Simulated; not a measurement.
# Sn²⁺ in [Kr] 4d10 5s2: an all-electron calculation

What are the levels of the tin ion Sn2+, how large are its shells, and how does its energy divide?

The numbers are computed with a radial shooting solver on a logarithmic mesh, Libxc functionals (non-relativistic Kohn-Sham, B86b exchange with PBE correlation, spin-polarised, spherical densities, point nucleus), except any that are marked as measured or tabulated.

## Step 1: Starting point

* element: tin (Z = 50)
* charge: +2
* electrons: 48
* configuration: [Kr] 4d10 5s2

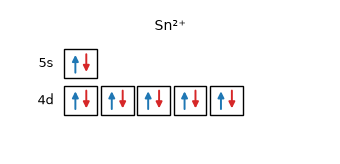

Outer shells as boxes.

## Step 2: The run

Input:

```text
Z 50
configuration [Kr] 4d10 5s2
relativity non-relativistic
functional b86_mgc,pbe
spin polarised
nucleus point
```

**Question.** What will this run give?

**Answer**, as computed:

| quantity | value |
| --- | --- |
| total energy | -6024.75378 hartree |
| exchange-correlation share of it | 2.67 % |
| −T/E | 0.9996 |
| highest occupied level | 5s, -25.091 eV |
| most extended occupied level | 5s up, <r> = 2.29 bohr |
| radius at density 0.001 e/bohr³ | 3.76 bohr |
| maxima of the radial density | 4 |
| ionisation energy, NIST | 30.506 (exp.) eV |

**Reading.** 5 principal shells are occupied and 4 maxima appear in the radial density; where shells overlap, one shows as a shoulder or not at all. −T/E = 0.9996, near the virial value of 1. The top level binds by 25.091 eV, 82 % of the NIST ionisation energy of 30.506 eV; the potential of a semilocal functional falls off too fast, so its top eigenvalue is too shallow. Relativity is left out here, which matters for elements this heavy.

**Sources of the measured values.**

From NIST: ionisation energy of Sn²⁺ 30.506 eV.

Time and hardware: the run behind this took 0.16 s (wall time) on one thread (processor not recorded).
